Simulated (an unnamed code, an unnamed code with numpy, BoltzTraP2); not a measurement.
# Carriers in SiC (Moissanite 3C), part 2 of 3

How do electrons and holes move in SiC (Moissanite 3C)? Find the band edges, their curvature and the transport coefficients against doping.

unnamed code; DFT PBE, scalar-relativistic, plane waves, PAW.

So far, gap on the ground-state mesh (eV): step 2 (a first look on a coarse mesh) 1.36; step 5 (k-mesh 10×10×10, smearing width 0.01 eV, other band count) 1.36.

## Step 6: Boltzmann transport at constant relaxation time

Boltzmann transport with one relaxation time: doping only moves the chemical potential, and τ drops out of the Seebeck and Hall coefficients.

This step: DFT PBE, scalar-relativistic, plane waves, PAW (unnamed code with numpy post-processing).

This step gave:

```yaml
hole_density_of_states_mass_at_300_k: 3.31 m_e, all valleys
electron_density_of_states_mass_at_300_k: 0.689 m_e, all valleys; rough where light
gap_used: 1.359 eV
```

Rigid bands, constant relaxation time; rows that the mesh does not resolve are left out; x, y and z agree. Transport, by row, the first 40 of 47 rows:

```
T (K)  doping (cm^-3, + holes)  mu - E_VBM (eV)  S x (uV/K)  sigma/tau x (1/(Ω m s))  kappa_e/tau x (W/(m K s))  S² sigma/tau x (W/(m K² s))  R_H, B along z (cm³/C)  Lorenz number (1e-8 V²/K²)  conductivity mass (m_e)  minority/majority carriers  mean S with tau ~ 1/DOS (uV/K)
  300                 -1.00e21            1.846       -21.8                  7.78e19                    5.65e14                      3.68e10                -0.00572                        2.42                    0.362                    1.50e-32                             -11
  300                 -3.00e20            1.587       -45.9                  2.60e19                    1.82e14                      5.47e10                 -0.0192                        2.34                    0.326                    1.10e-27                           -27.3
  300                 -1.00e20            1.467       -89.8                  9.10e18                    5.96e13                      7.34e10                 -0.0578                        2.18                     0.31                    3.40e-25                           -61.8
  300                 -1.00e19            1.356      -249.1                  9.44e17                    5.34e12                      5.86e10                  -0.574                        1.88                    0.298                    2.50e-22                          -206.1
  300                 -3.00e18            1.321      -349.3                  2.84e17                    1.57e12                      3.47e10                   -1.91                        1.84                    0.297                    3.30e-21                          -304.2
  300                 -1.00e18            1.291      -442.9                  9.48e16                    5.21e11                      1.86e10                   -5.73                        1.83                    0.297                    3.10e-20                          -397.2
  300                 -1.00e17            1.231      -640.9                  9.49e15                    5.19e10                       3.90e9                   -57.3                        1.82                    0.297                    3.10e-18                          -594.8
  300                  1.00e17           0.1893       829.9                  4.87e15                    2.39e10                       3.35e9                      50                        1.64                    0.579                    3.20e-18                           795.5
  300                  1.00e18           0.1297       631.5                  4.87e16                    2.39e11                      1.94e10                       5                        1.64                    0.579                    3.10e-20                           597.1
  300                  3.00e18           0.1012       536.9                  1.46e17                    7.18e11                      4.21e10                    1.67                        1.64                    0.579                    3.50e-21                           502.6
  300                  1.00e19           0.0696       433.5                  4.86e17                    2.40e12                      9.13e10                   0.498                        1.64                     0.58                    3.10e-22                           399.5
  300                  3.00e19             0.04       339.6                  1.45e18                    7.23e12                      1.67e11                   0.165                        1.66                    0.583                    3.30e-23                           306.4
  300                  1.00e20           0.0047       238.9                  4.75e18                    2.45e13                      2.71e11                  0.0484                        1.72                    0.594                    2.50e-24                             208
  300                  3.00e20          -0.0357       153.1                  1.36e19                    7.68e13                      3.20e11                  0.0153                        1.88                     0.62                    1.80e-25                           125.7
  300                  1.00e21          -0.1087        79.7                  4.16e19                    2.71e14                      2.65e11                  0.0042                        2.17                    0.677                    3.10e-27                            58.9
  600                 -1.00e21            1.841       -43.4                  7.73e19                    1.09e15                      1.46e11                -0.00571                        2.35                    0.364                    1.40e-16                           -22.7
  600                 -3.00e20            1.577       -88.5                  2.56e19                    3.34e14                      2.01e11                 -0.0192                        2.18                     0.33                    7.70e-14                           -57.3
  600                 -1.00e20            1.447      -154.8                  8.90e18                    1.07e14                      2.13e11                 -0.0578                           2                    0.317                    2.90e-12                          -115.7
  600                 -3.00e19            1.356      -245.9                  2.72e18                    3.09e13                      1.65e11                  -0.192                        1.89                    0.311                    5.60e-11                          -201.3
  600                 -1.00e19            1.291      -336.7                  9.12e17                    1.01e13                      1.03e11                  -0.577                        1.85                    0.309                    5.90e-10                          -290.1
  600                 -3.00e18            1.225        -439                  2.74e17                    3.03e12                      5.29e10                   -1.92                        1.84                    0.308                     7.00e-9                          -391.7
  600                 -1.00e18            1.168      -533.3                  9.15e16                    1.01e12                      2.60e10                   -5.77                        1.84                    0.308                     6.40e-8                          -485.7
  600                 -1.00e17            1.048      -731.5                  9.15e15                    1.01e11                       4.90e9                   -57.7                        1.84                    0.308                     6.50e-6                          -683.9
  600                  1.00e17           0.4303       913.4                  4.38e15                    4.46e10                       3.65e9                    45.5                         1.7                    0.644                     6.50e-6                           879.5
  600                  1.00e18           0.3112       715.1                  4.38e16                    4.43e11                      2.24e10                    4.55                        1.69                    0.644                     6.40e-8                           681.5
  600                  3.00e18           0.2543       620.4                  1.31e17                    1.33e12                      5.05e10                    1.52                        1.69                    0.644                     7.20e-9                           586.9
  600                  1.00e19           0.1917       516.8                  4.37e17                    4.44e12                      1.17e11                   0.454                        1.69                    0.645                    6.40e-10                           483.3
  600                  3.00e19            0.134       422.5                  1.31e18                    1.33e13                      2.34e11                   0.151                         1.7                    0.646                    7.00e-11                           389.2
  600                  1.00e20           0.0685       320.1                  4.33e18                    4.48e13                      4.44e11                  0.0449                        1.72                     0.65                    5.90e-12                           287.4
  600                  3.00e20           0.0024       229.4                  1.28e19                    1.37e14                      6.72e11                  0.0147                        1.78                    0.662                    5.50e-13                             198
  600                  1.00e21          -0.0926       138.5                  4.08e19                    4.74e14                      7.83e11                 0.00425                        1.94                    0.691                    2.60e-14                           111.8
  900                 -1.00e21            1.832       -64.4                  7.66e19                    1.57e15                      3.18e11                 -0.0057                        2.27                    0.368                    4.00e-11                           -35.1
  900                 -3.00e20             1.56      -124.3                  2.52e19                    4.67e14                      3.89e11                 -0.0192                        2.06                    0.336                     4.50e-9                           -85.4
  900                 -1.00e20            1.413      -200.9                  8.68e18                    1.51e14                      3.50e11                 -0.0578                        1.93                    0.325                     8.90e-8                          -156.3
  900                 -3.00e19            1.296      -297.3                  2.64e18                    4.42e13                      2.33e11                  -0.193                        1.86                     0.32                     1.30e-6                          -249.6
  900                 -1.00e19            1.204      -389.7                  8.85e17                    1.47e13                      1.34e11                  -0.578                        1.84                    0.319                     1.30e-5                            -341
  900                 -3.00e18            1.109      -492.5                  2.66e17                    4.44e12                      6.45e10                   -1.93                        1.86                    0.318                     1.50e-4                          -443.6
  900                 -1.00e18            1.023      -585.8                  8.88e16                    1.65e12                      3.05e10                   -5.76                        2.06                    0.318                      0.0014                          -537.7
  900                 -1.00e17           0.8529      -682.6                  1.04e16                    1.77e12                       4.87e9                   -45.8                        18.8                        -                        0.11                          -715.4
  900                  1.00e17           0.6808       590.4                  5.74e15                    3.00e12                       2.00e9                    8.89                        58.2                        -                        0.11                            -304
```

Mean of the diagonal. The Seebeck coefficient by p-type doping:

```
p-type doping (cm^-3)  300 K (μV/K)  600 K (μV/K)  900 K (μV/K)
               1.0e17           830           913           590
               1.0e18           632           715           759
               3.0e18           537           620           669
               1.0e19           434           517           566
               3.0e19           340           422           472
               1.0e20           239           320           369
               3.0e20           153           229           276
               1.0e21          79.7           138           180
```

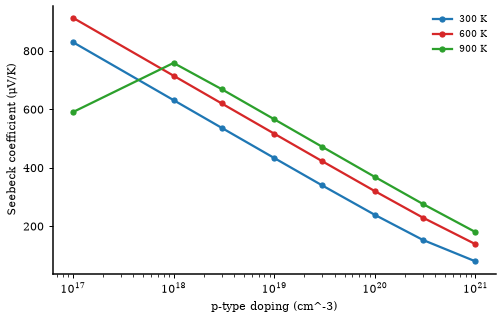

Seebeck coefficient, plotted against p-type doping.

Density of states against energy, zero at the valence-band maximum; read off at these points:

```
energy (eV)  density of states (states/eV/cell)
     -1.500                                1.03
     -1.380                                1.09
     -1.280                                1.08
     -1.250                                1.01
     -1.000                               0.847
     -0.750                               0.615
     -0.500                               0.457
     -0.250                               0.338
      0.000                               0.029
      0.250                                   0
      0.500                                   0
      0.750                                   0
      1.000                                   0
      1.250                                   0
      1.500                               0.026
      1.750                              0.0575
      2.000                               0.089
      2.250                               0.118
      2.500                               0.146
      2.700                               0.221
      2.750                               0.181
```

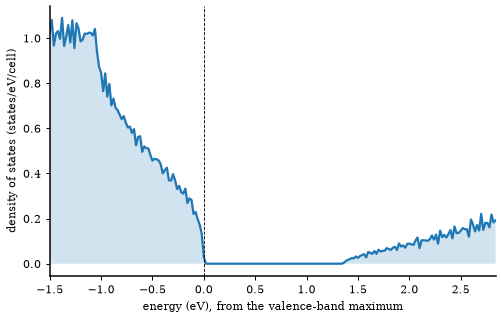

Density of states against energy.

Settings: bands on 24×24×24 points, 2526 star functions (5 a point), sums on 120×120×120; no shift of the gap.

The thermal density-of-states mass of electrons, 0.69 mₑ, agrees with 0.65 mₑ from the curvature and the valley count.

## Step 7: The same bands in BoltzTraP2

BoltzTraP2 reads the same dense bands, as an independent check.

This step: DFT PBE, scalar-relativistic, plane waves, PAW; rigid bands, constant relaxation time (BoltzTraP2 26.3.1).

On the command line:

```console
$ btp2 -vv -n 4 interpolate -m 10 -e -0.1 -E 0.1 boltztrap.boltztrap
$ btp2 -vv -n 4 integrate interpolation.bt2 200:900:200
```

The job ended after 10 s (4 threads of Intel Xeon 6975P-C (Granite Rapids), shared host; peak memory 0.95 GiB; 12 s of CPU time).

[end of part 2 of 3]

[Launcher and loader lines and one remark on files are left out of these logs.]

[Logs are printed without paths, hosts, clocks, repeated set-up lines and the standing remarks that a program may print on its own settings, such as how far it seeks lower states.]

[Hosts, paths, dates, database ids (printed as entryN), source tags and the programs' standing remarks are cut or masked in the printed files.]
